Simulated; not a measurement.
# Valence band of MoS₂ at several photon energies

MoS₂ in the hexagonal space group P6₃/mmc, a = 3.169 Å and c = 12.324 Å. Calculated with the PBE functional (a plane-wave cutoff of 420 eV and 12 × 12 × 4 k-points); the density of states was taken on 18 × 18 × 4 k-points. Each shell's density of states is weighted with its atomic cross section and broadened (Gaussian of 0.3 eV, Lorentzian of 0.1 eV growing by 0.08 eV per eV of depth).

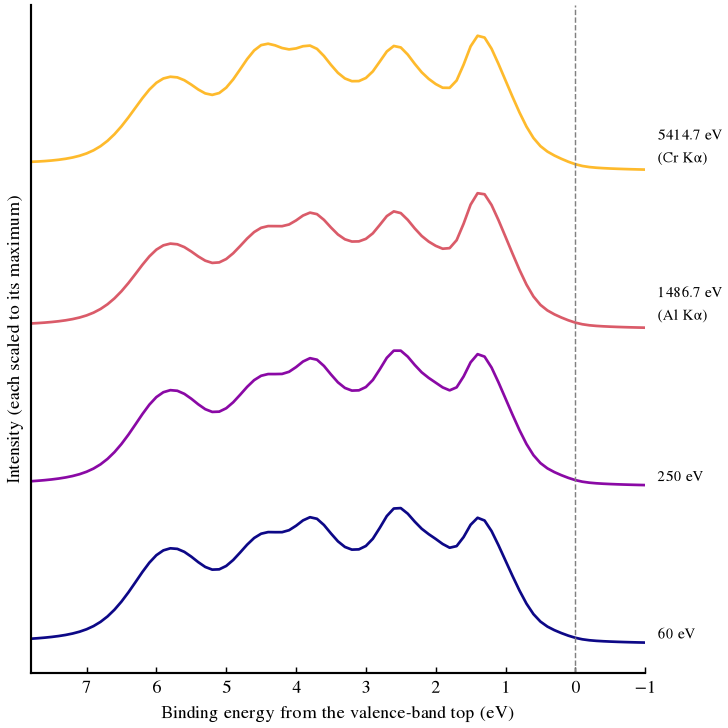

Shares of the plotted intensity:

```
    photon energy  Mo 4d (%)  S 3p (%)  S 3s (%)
            60 eV         41        56         3
           250 eV         45        52         3
1486.7 eV (Al Kα)         60        32         7
5414.7 eV (Cr Kα)         50        27        18
```

S 3s gives 3 % of the plotted intensity at 60 eV and 18 % at 5414.7 eV. Another strong line lies outside the plot: S 3s at 13.0 eV.

Measured spectra hold satellites and a background too, and their peaks are shifted by self-energy effects.

The run (SCF, fields at the nuclei and DOS, PBE, MoS2, 6 atoms, k-mesh 12×12×4, cutoff 420 eV, dense mesh 18×18×4) took 23 s on 2 threads of Intel Xeon Platinum 8175M at 2.50GHz (Skylake/Cascade Lake), shared host.
